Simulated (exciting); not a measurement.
# The Mg K edge of Mg₃ZnO₄ from the Bethe–Salpeter equation

Mg₃ZnO₄ (space group P4/mmm, No. 123), a = 3.026 Å and c = 8.553 Å. The absorbing Mg atom has six O at 2.13 Å as nearest neighbours. The Mg K edge comes from the Bethe–Salpeter equation on LDA bands in exciting, an all-electron program, with 28 empty bands on 4 × 4 × 2 k-points and a Lorentzian half width of 0.45 eV. The legend names which part of the interaction between the excited electron and the core hole is kept.

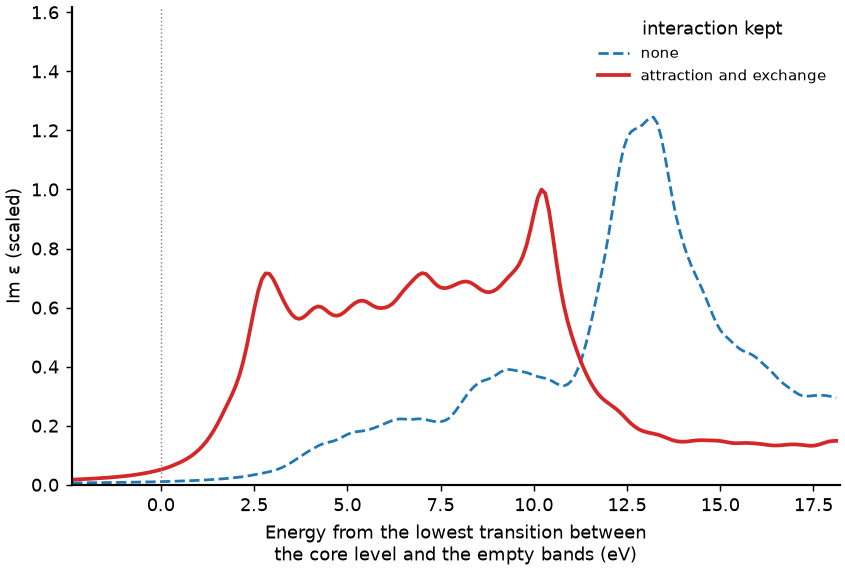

In the range drawn the curve without any interaction is highest at 13.2 eV, the one with the full interaction at 10.2 eV. Of the absorption drawn, the part below 3 eV rises from 1 to 12 %: the attraction between the electron and the hole moves weight down. The first bright line lies 1.4 eV above the plot's zero. On 32 k-points such energies aren't converged. Small wiggles at higher energy come partly from the coarse mesh. Absolute edge energies aren't given, since Kohn–Sham levels miss them by far. The crystal has two inequivalent Mg sites; this is one of them. Whether Mg₃ZnO₄ takes this structure at room conditions isn't tested here.

Values given without a source come from calculations.

Wall times of the underlying runs (exciting, LDA, LAPW, Mg3ZnO4, 8 atoms), on shared hosts:

| run | k-mesh | empty bands | hardware | wall time |
| --- | --- | --- | --- | --- |
| SCF | 5×5×2 | – | 4 MPI ranks of Arm Neoverse V1 | 72 s |
| core-level BSE, from stored matrix elements | 4×4×2 | 28 | 4 MPI ranks of Arm Neoverse V1 | 6.2 min |
| independent-particle core spectrum, from stored matrix elements | 4×4×2 | 28 | 4 threads of Arm Neoverse V1 | 1.5 s |

Each time is that of one step. Some steps read the files of earlier runs, which need not all be listed here.
